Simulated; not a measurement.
# Single-point calculation, with input and output: MgZn₃S₄

MgZn₃S₄ (Pm, 8 atoms in the cell), computed with DFT PBEsol, scalar-relativistic, plane waves, PAW, no spin polarisation.

The structure derives from a Materials Project entry. Figures and captions count atoms from 1; the log counts them from 0 in places.

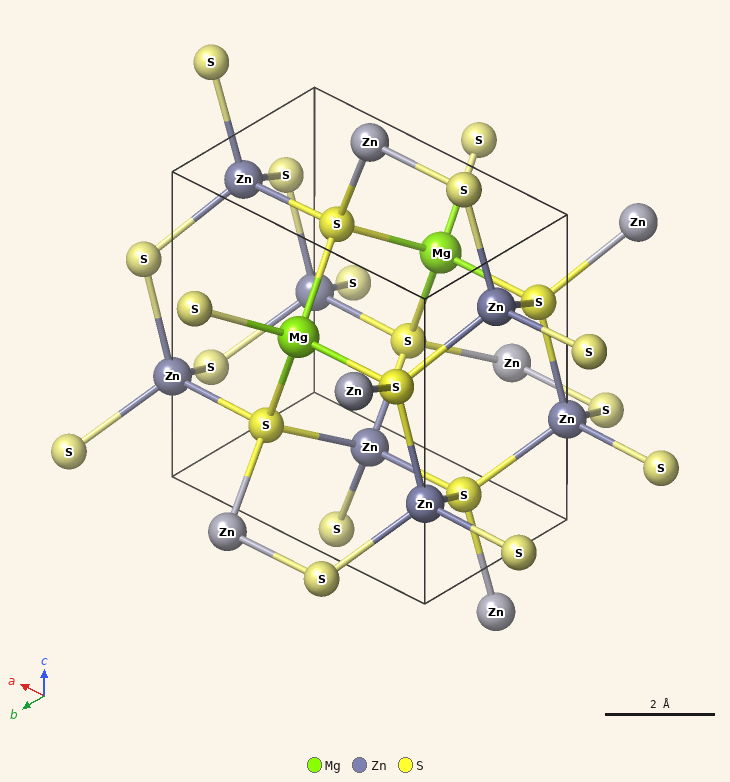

The structure (ball-and-stick view of the cell of the calculation, seen at an oblique angle; neighbours outside the cell are drawn fainter).

### Input file
```yaml
crystal:
  lattice:
    - [6.312280165, 0.0, 0.0]
    - [0.0, 3.85446654, 0.0]
    - [-0.0052711762, 0.0, 6.6932164447]
  atoms:
    - { symbol: Mg, position: [0.50036641, 0.0, 0.66653901] }
    - { symbol: Zn, position: [0.49957969, 0.5, 0.16671346] }
    - { symbol: Zn, position: [0.99926586, 0.5, 0.83652454] }
    - { symbol: Zn, position: [0.998685, 0.0, 0.32979588] }
    - { symbol: S, position: [0.11304079, 0.0, 0.66541794] }
    - { symbol: S, position: [0.12705943, 0.5, 0.16742999] }
    - { symbol: S, position: [0.63032256, 0.5, 0.84347132] }
    - { symbol: S, position: [0.62767926, 0.0, 0.32410885] }
basis:
  ecutwfc: 420
  fft_grid_basis: typed
kpoints:
  mp_grid: { grid: [4, 8, 4] }
hamiltonian:
  xc: pbesol
scf:
  occupations: { method: gaussian, width: 0.05 }
output:
  forces: true
  stress: true
  eigenvalues: true
  bader: true
  write_density: true
  volumetric_format: npy
```

Run on 2 threads of Arm Neoverse V1, 24 GiB of memory available, shared host.

Run as:
```bash
dft run input.yaml --threads 2 --pin off --max-ram 4096MiB --backend cpu --events-out ev --progress --plain --runs-dir out
```

### The program's output
```
Engine: dft, aarch64-unknown-linux-gnu
Pseudopotentials: kind: paw
Pseudopotential: Mg, paw, valence charge 10, recommended cutoff 420 eV (normal), Mg.paw
Pseudopotential: Zn, paw, valence charge 12, recommended cutoff 420 eV (normal), Zn.paw
Pseudopotential: S, paw, valence charge 6, recommended cutoff 420 eV (normal), S.paw
Functional definition: PBEsol
  exchange = pbesol_x
  correlation = pbesol_c
Crystal: 8 atoms, lattice volume = 162.849 Å³
Basis set: ecut = 420 eV, 3195 PW (Γ), exchange–correlation on 90×54×90 points (8 copies of the dense FFT grid, shifted against one another)
Bands: 43, of which v1, the nominal top of the filled ones, is band 35 counted from 1 (34 counted from 0)
Symmetry: 2 space group operations
Space group: Pm (ITA 6), of the structure as read, at distance tolerance 5.5e-5 Å
k-points: 50 of 128 (time reversal used)
Non-local potential: Mg, projectors of the file, l = 0: 3, l = 1: 2, l = 2: 1
Non-local potential: Zn, projectors of the file, l = 0: 2, l = 1: 2, l = 2: 3, l = 3: 1
Non-local potential: S, projectors of the file, l = 0: 2, l = 1: 2, l = 2: 2
PAW form: soft (Blöchl's): semilocal exchange-correlation on the pseudo side does not see the compensation charge
PAW frozen core: Mg, regenerated for the run's functional, and the local potential with it (the file was generated under x = pbe(κ = 0.804, μ = 0.2195149727645171), c = pbe(β = 0.06672455060314922))
PAW frozen core: Zn, regenerated for the run's functional, and the local potential with it (the file was generated under x = pbe(κ = 0.804, μ = 0.2195149727645171), c = pbe(β = 0.06672455060314922))
PAW frozen core: S, regenerated for the run's functional, and the local potential with it (the file was generated under x = pbe(κ = 0.804, μ = 0.2195149727645171), c = pbe(β = 0.06672455060314922))
PAW one-centre angular grid: Mg, 110 points (default); XC on 64 Gauss nodes
PAW one-centre angular grid: Zn, 590 points (default); XC on 64 Gauss nodes
PAW one-centre angular grid: S, 110 points (default); XC on 64 Gauss nodes
Initial density: superposition of atomic densities (neutral atoms: chi_scale 0, normalization atom), corrected by the library's trained network
Initial wavefunctions: pseudopotential atomic-orbital guess
Functional: x = pbesol(κ = 0.804, μ = 0.12345679012345678), c = pbesol(β = 0.046)
SCF iter   1: F=—  HF=-15301.992427 eV  |F-HF|=—  |Δ(HF+E_count)|=         —  Δρ=4.82e-3  dr2=4.77e-2  ethr=1.77e-3  ⟨swp⟩=8.7  Hψ=10286  notcnv=0  defer=1
preconditioner: auto → Resta (q_TF=auto, 2.370 Å⁻¹)  ε∞=5.8  [insulator: Δε(μ)=2.186 eV  Ē_g=10.434 eV  σ=0.050 eV  W_gap=1.00  n_scr=38 (ndim 8)  ℏωp=22.9 eV  f_vac=0.038  D(μ)=0.00/eV (n_scr^D=0)  ε∞_Penn≈5.8]
SCF iter   2: F=—  HF=-15301.979453 eV  |F-HF|=—  |Δ(HF+E_count)|=   1.30e-2  Δρ=1.85e-3  dr2=9.69e-3  ethr=6.81e-5  ⟨swp⟩=2.6  Hψ=4145  notcnv=0  defer=8
SCF iter   3: F=—  HF=-15301.977779 eV  |F-HF|=—  |Δ(HF+E_count)|=   1.67e-3  Δρ=1.37e-3  dr2=2.08e-3  ethr=1.38e-5  ⟨swp⟩=2.0  Hψ=3490  notcnv=0  defer=1
automatic band count: iteration 3 solves 42 bands in place of 43: the levels show a gap, and the empty bands left out lie too high to hold charge; the band table lists the bands solved (type scf.n_extra_bands for more)
SCF iter   4: F=—  HF=-15301.976948 eV  |F-HF|=—  |Δ(HF+E_count)|=   8.32e-4  Δρ=3.72e-4  dr2=2.34e-4  ethr=2.97e-6  ⟨swp⟩=2.0  Hψ=3142  notcnv=0  defer=1
SCF iter   5: F=—  HF=-15301.977062 eV  |F-HF|=—  |Δ(HF+E_count)|=   1.15e-4  Δρ=9.57e-5  dr2=1.67e-5  ethr=3.35e-7  ⟨swp⟩=2.0  Hψ=3737  notcnv=0  defer=1
SCF iter   6: F=—  HF=-15301.977081 eV  |F-HF|=—  |Δ(HF+E_count)|=   1.85e-5  Δρ=4.14e-5  dr2=2.72e-6  ethr=2.39e-8  ⟨swp⟩=2.0  Hψ=3742  notcnv=0  defer=1
SCF iter   7: F=—  HF=-15301.977085 eV  |F-HF|=—  |Δ(HF+E_count)|=   4.49e-6  Δρ=2.85e-5  dr2=9.01e-7  ethr=3.89e-9  ⟨swp⟩=2.0  Hψ=3488  notcnv=0  defer=1
SCF iter   8: F=—  HF=-15301.977085 eV  |F-HF|=—  |Δ(HF+E_count)|=   1.66e-7  Δρ=1.08e-5  dr2=1.69e-7  ethr=1.29e-9  ⟨swp⟩=2.0  Hψ=3342  notcnv=0  defer=1
SCF iter   9: F=-15301.977085 eV  HF=-15301.977085 eV  |F-HF|=2.55e-8  |Δ(HF+E_count)|=   1.75e-7  Δρ=3.33e-6  dr2=1.89e-8  ethr=1.43e-10  ⟨swp⟩=8.3  Hψ=8718  notcnv=0
SCF 1 converged in 9 iterations: F = -15301.977085 eV  dr2 = 1.89e-8
  greatest PAW one-centre occupation: 1.000 electrons in one spin orbital (limit 2), on the Mg atom at site 0 (counted from 0), in its partial waves of l = 0
```

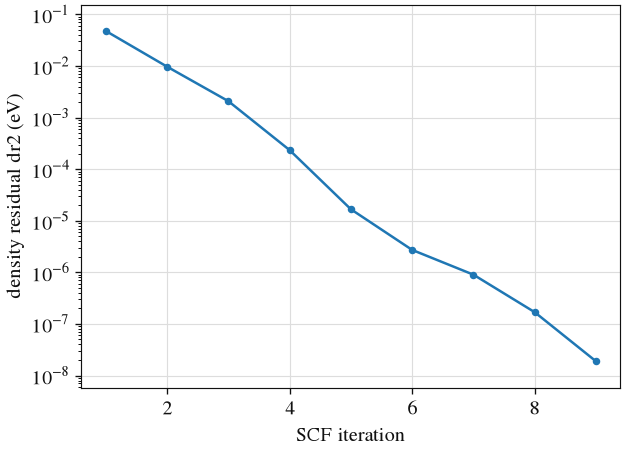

Convergence of the self-consistent field: density residual dr2 against the SCF iteration. The residual falls at every step.

```
SCF converged after 9 iterations
Free energy (F): -15301.977085 eV
Harris-Foulkes:  -15301.977085 eV  (|F-HF|=2.55e-8)
Internal energy: -15301.977085 eV  (E = F + TS)
E sigma→0 (E₀):  -15301.977085 eV
Fermi energy:    6.190373 eV
--- Per-component energies (eV) ---
  E_band       = -362.465978
  E_kinetic    = 897.983823
  E_local      = -8068.097128  (includes V_loc(G=0)·N_el)
  E_nonlocal   = 2057.345435
  E_hartree    = 3266.075273
  E_xc         = -820.708417
  E_vxc        = -544.962393  (∫ρ·V_xc dr)
  E_paw        = -7991.895700  (= ΣΔE_a)
  E_vpaw       = -1236.891656  (= ΣTr[D̂ρ^β])
  E_aug_tail   = -0.001064  (compensation charges beyond the density's cutoff)
  E_ewald      = -4645.378032
  E_core_change = 2.698724  (= ΣΔE_core)
  E_smearing   = -0.000000  (= −TS)
  E_closure    = 0.000000  (closes the sum)
  Σ components = -15301.977085   (vs F -15301.977085, Δ=0.00e0)
--- Forces (eV/Å), atoms counted from 1 ---
  atom   1  Mg    -0.00587120     0.00000000    -0.00712854
  atom   2  Zn     0.00649990     0.00000000     0.00638949
  atom   3  Zn     0.01059055    -0.00000000     0.00249315
  atom   4  Zn     0.01200084     0.00000000     0.00661282
  atom   5  S     -0.11079233     0.00000000    -0.00237156
  atom   6  S     -0.00531546    -0.00000000    -0.01150196
  atom   7  S      0.06907501    -0.00000000     0.09608245
  atom   8  S      0.02377210     0.00000000    -0.09056854
  max |Σ_I F_I| component: 4.06e-5 eV/Å
--- Stress (GPa, compression-positive) ---
       -1.159050       0.000000       0.003222
        0.000000      -1.117978       0.000000
        0.003222       0.000000      -1.123154
  P = ⅓ Tr σ = -1.1334 GPa (-11.334 kbar)
--- Band table (eV; the first three rows and the last of 50) ---
  k-point 0: bands = ["-68.8882", "-35.8372", "-35.8350", "-35.8292", "-7.6882", "-6.7955", "-6.7692", "-6.4455", "-1.0604", "-1.0540", "-1.0371", "-0.9616", "-0.9203", "-0.9138", "-0.8530", "-0.7498", "-0.6467", "-0.6346", "-0.6112", "-0.5818", "-0.5612", "-0.5607", "-0.4339", "0.1215", "0.5447", "1.4470", "2.1402", "3.0815", "3.5352", "4.2616", "4.2667", "4.3060", "5.0062", "5.0590", "5.0724", "7.3084", "8.3256", "8.9148", "9.7934", "10.0974", "11.5117", "11.5708"]
  k-point 1: bands = ["-68.8882", "-35.8372", "-35.8350", "-35.8292", "-7.5956", "-6.9590", "-6.7296", "-6.4488", "-1.0602", "-1.0397", "-1.0354", "-0.9639", "-0.9534", "-0.9245", "-0.8683", "-0.7469", "-0.6973", "-0.6488", "-0.6454", "-0.6117", "-0.5650", "-0.5285", "-0.3930", "0.1928", "0.8640", "1.6496", "2.0797", "3.2159", "3.5841", "3.9176", "4.0586", "4.2832", "4.4185", "4.8948", "4.9671", "8.0709", "8.7627", "9.0984", "9.9441", "10.3664", "11.1629", "11.7482"]
  k-point 2: bands = ["-68.8882", "-35.8372", "-35.8350", "-35.8292", "-7.4251", "-7.1901", "-6.6657", "-6.4865", "-1.0614", "-1.0312", "-1.0255", "-0.9999", "-0.9378", "-0.9297", "-0.8994", "-0.7409", "-0.7299", "-0.6743", "-0.6557", "-0.6138", "-0.5675", "-0.5214", "-0.4032", "0.3490", "1.0230", "2.0403", "2.4576", "2.8043", "3.3518", "3.4600", "3.7621", "4.4093", "4.5896", "4.6222", "4.7838", "8.8752", "9.0448", "9.1290", "10.0942", "10.8138", "11.2194", "11.5616"]
  k-point 49: bands = ["-68.8882", "-35.8396", "-35.8349", "-35.8290", "-6.7821", "-6.6417", "-6.5765", "-6.4902", "-1.0734", "-0.9760", "-0.9269", "-0.9226", "-0.8723", "-0.8664", "-0.8368", "-0.7549", "-0.7283", "-0.6007", "-0.5967", "-0.5673", "-0.4943", "-0.4724", "-0.4255", "0.1596", "0.3455", "0.4810", "1.3223", "3.4694", "3.4899", "3.5529", "3.5682", "3.6639", "3.7324", "3.7648", "3.8482", "8.5215", "8.6115", "8.6152", "9.2007", "10.1612", "10.2109", "10.3972"]
--- Bader charges: 8 sites ---
  site symbol  charge [e]  shift [e]
     0     Mg      1.6246     0.0022
     1     Zn      0.8602     0.0030
     2     Zn      0.8649     0.0026
     3     Zn      0.8656     0.0025
     4      S     -1.0588     0.0022
     5      S     -0.8669     0.0025
     6      S     -1.2373     0.0029
     7      S     -1.0523     0.0026
  estimated error of the sums over rays = 4.8e-4 e
```

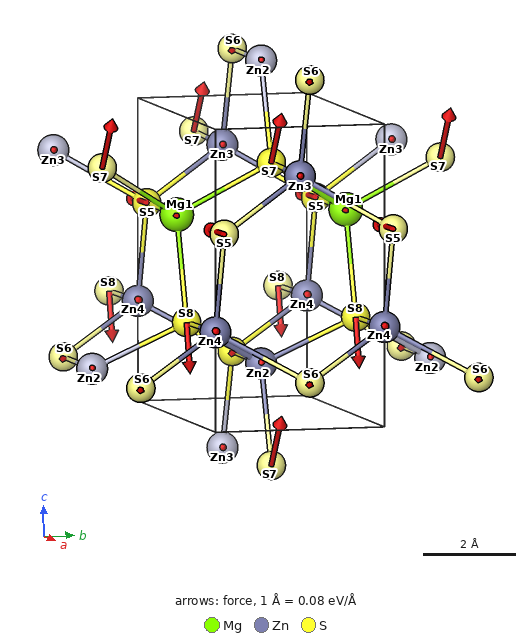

Forces on the atoms as red arrows (ball-and-stick view of the cell of the calculation, seen slightly off an axis; neighbours outside the cell are drawn fainter; atoms are numbered from 1 in the order of the input). The largest act on S7 (0.12 eV/Å); S5 (0.11 eV/Å); S8 (0.09 eV/Å). The geometry is not a stationary point of this energy.

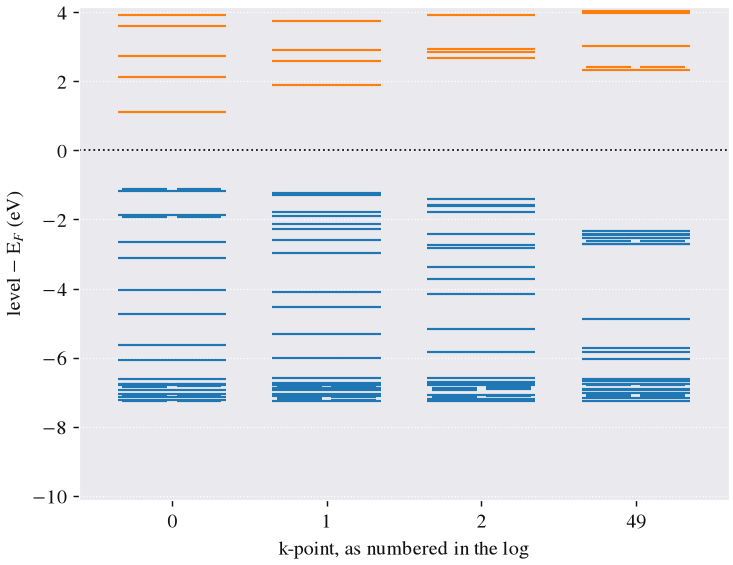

Kohn–Sham levels near the Fermi level (dotted) at the few k-points that the log prints; levels within 0.02 eV of each other stand side by side. Among these points the highest filled and lowest empty levels are 2.24 eV apart, which is the gap on the mesh.

### Key numbers

| quantity | value |
| --- | --- |
| outcome | converged |
| space group (tolerance 0.01 Å) | Pm (6) |
| electrons treated | 70 |
| free energy | −15301.9771 eV |
| Fermi energy | 6.190 eV |
| gap on the k-point mesh | 2.24 eV |
| pressure | −1.13 GPa |
| largest force (length of the vector) | 0.118 eV/Å |
| wall time | 61 s (CPU time 2 min) |
| peak memory | 0.53 GiB |
